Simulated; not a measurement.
# CaBW: one candidate of a structure search, part 2 of 2

The task: take a trial cell of CaBW to zero force and stress.

DFT PBE, scalar-relativistic, plane waves, PAW.

## Step 4: Full relaxation

The end of the coarse run is made exact in the group found at a tolerance of 0.06 Å and reduced to its primitive cell.

Input file input.yaml:

```yaml
crystal:
  lattice:
    - [3.6855516415, 0.0, 0.0]
    - [-1.8427758207, 3.1917813485, 0.0]
    - [0.0, 0.0, 4.8767786685]
  atoms:
    - { symbol: Ca, position: [0.0, 0.0, 0.0] }
    - { symbol: B, position: [0.3333333333, 0.6666666667, 0.5] }
    - { symbol: W, position: [0.6666666667, 0.3333333333, 0.5] }
basis:
  ecutwfc: 420
kpoints:
  mp_grid: { grid: [12, 12, 10] }
hamiltonian:
  xc: pbe
scf:
  occupations: { method: gaussian, width: 0.1 }
output:
  forces: true
  stress: true
  eigenvalues: true
  write_density: true
  write_potential: true
  elf: true
  volumetric_format: npy
relax:
  adjacent_minimum: "off"
  f_tol: 0.01
  max_steps: 80
  cell: { stress_tol: 0.05 }
```

On the command line:

```console
> dft run input.yaml --threads 1 --pin off --max-ram 2560MiB --backend cpu --events-out ev --progress --plain --runs-dir out
```

The program printed, shortened:

```text
Warning: RAYON_NUM_THREADS=1 ignored (pool sized by the plan → 1); use --threads N
[...]
Pseudopotentials: kind: paw
Pseudopotential: Ca, paw, valence charge 10, recommended cutoff 420 eV (normal), Ca.paw
Pseudopotential: B, paw, valence charge 3, recommended cutoff 420 eV (normal), B.paw
Pseudopotential: W, paw, valence charge 14, recommended cutoff 420 eV (normal), W.paw
Functional definition: PBE
[...]
Crystal: 3 atoms, lattice volume = 57.368 Å³
Basis set: ecut = 420 eV, 1157 PW (Γ), exchange–correlation on 50×50×72 points (8 copies of the dense FFT grid, shifted against one another)
Bands: 18, of which v1, the nominal top of the filled ones, is band 14 counted from 1 (13 counted from 0)
Symmetry: 12 space group operations
Space group: P-6m2 (ITA 187), of the structure as read, at distance tolerance 3.9e-5 Å
k-points: 114 of 1440 (time reversal used)
[...]
       -0.005916       0.000000       0.000000
        0.000000      -0.005916       0.000000
        0.000000       0.000000      -0.004299
  P = ⅓ Tr σ = -0.0054 GPa (-0.054 kbar)
--- Band table (eV; the first three rows and the last of 114) ---
  k-point 0: bands = ["-62.7140", "-29.9701", "-27.0323", "-27.0323", "-26.9052", "-10.9653", "-10.9326", "-10.9326", "2.1447", "7.6082", "7.6082", "8.1043", "9.8670", "11.3613", "11.3613", "13.5235", "14.0589", "14.0589"]
[...]
--- Relaxed structure (3 steps of the walk, 3 accepted, 1 SCFs on fresh bases) ---
  F+E_penalty+E_count = -12355.80994694 eV   max|allowed force component| = 1.037e-16 eV/Å   (the final SCF, on the basis selected at the relaxed cell)
  cell:  # Å, volume = 57.1625 Å³
    - [3.6872436985730492, -2.888075086263461e-11, 0.0]
    - [-1.843621849261513, 3.1932467129227917, 0.0]
    - [0.0, 0.0, 4.8548638934828725]
  atoms:
    - { symbol: Ca, position: [-4.233660004147418e-34, 4.190297530498183e-34, 0.0] }
    - { symbol: B, position: [0.3333333333333333, 0.6666666666666666, 0.5] }
    - { symbol: W, position: [0.6666666666666666, 0.3333333333333333, 0.5] }
```

Wall time 36 s (1 thread of Intel Xeon 6975P-C (Granite Rapids), shared host); peak memory 0.55 GiB.

Relaxation path:

| step | energy from step 1 (eV/cell) | largest force component (eV/Å) | pressure (GPa) | volume (Å³) |
| --- | --- | --- | --- | --- |
| 1 | 0.0000 | 0.0000 | -0.16 | 57.37 |
| 2 | -0.0004 | 0.0000 | 0.13 | 57.05 |
| 3 | -0.0005 | 0.0000 | 0.00 | 57.16 |
| 4 | -0.0004 | 0.0000 | -0.01 | 57.16 |

Step 1 is the start. Step 4 repeats the geometry before it on a plane-wave basis chosen anew for that cell, so its energy need not be comparable with the rows above.

|  | before | after | change |
| --- | --- | --- | --- |
| a (Å) | 3.686 | 3.687 | 0.0 % |
| b (Å) | 3.686 | 3.687 | 0.0 % |
| c (Å) | 4.877 | 4.855 | -0.4 % |
| volume (Å³/atom) | 19.12 | 19.05 | -0.4 % |
| shortest distance (Å) | 2.128 | 2.129 | 0.0 % |
| space group (0.01 Å) | P-6m2 | P-6m2 | same |

Forces and stress were held to the start's 12 operations: a distortion of lower symmetry was not tested.

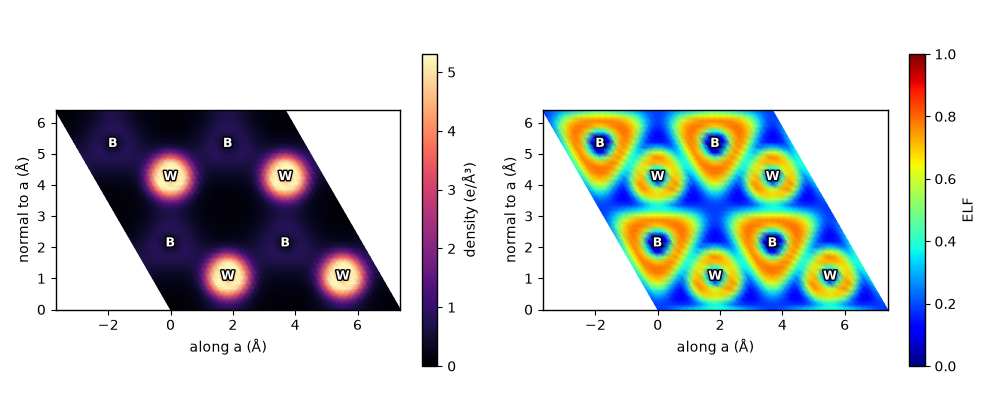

Density (left) and ELF (right) in a lattice plane of the grid's cell (edges 3.69 and 3.69 Å, at 0.500 of the third edge), which holds B and W. Only atoms in the plane are labelled. Both are smooth fields of the valence electrons: close to the nuclei they are not physical.

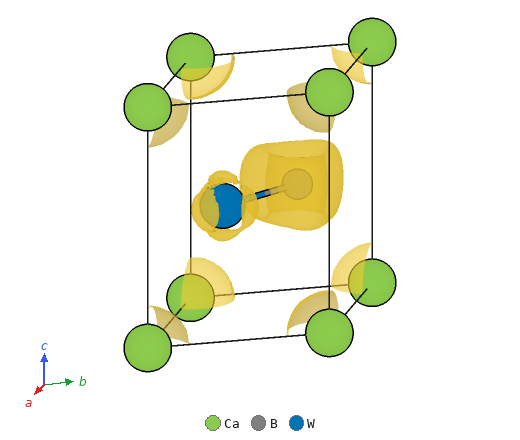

Surface of ELF = 0.71, drawn in one cell.

Maxima of ELF outside the ion cores: 0.79 beside B, off the lines to its neighbours, 0.8 Å from B; 0.77 on the B–W line, 0.7 Å from B; 0.64 beside W, off the lines to its neighbours, 1.7 Å from W.

## Step 5: Outcome

What follows sums up all 2 parts. Changes of volume or cell count from the first structure of part 1.

| quantity | value |
| --- | --- |
| symmetry at the end (tolerance 0.05 Å) | space group P-6m2 (No. 187) |
| conventional cell | a = 3.687 Å, b = 3.687 Å, c = 4.855 Å, α = 90.00°, β = 90.00°, γ = 120.00° |
| volume | 19.05 Å³/atom |
| energy over the elements | +0.60 eV/atom |
| gap on the mesh | none (metal) |

**Reading.** The space group P-6m2 (No. 187) is kept, and the volume per atom grows by 5.2 % from the first guess. The formation energy is positive, so the separate elements lie lower. No finished test with a distortion of lower symmetry is shown, so the end may be a saddle point. The runs treat W without spin-orbit coupling.
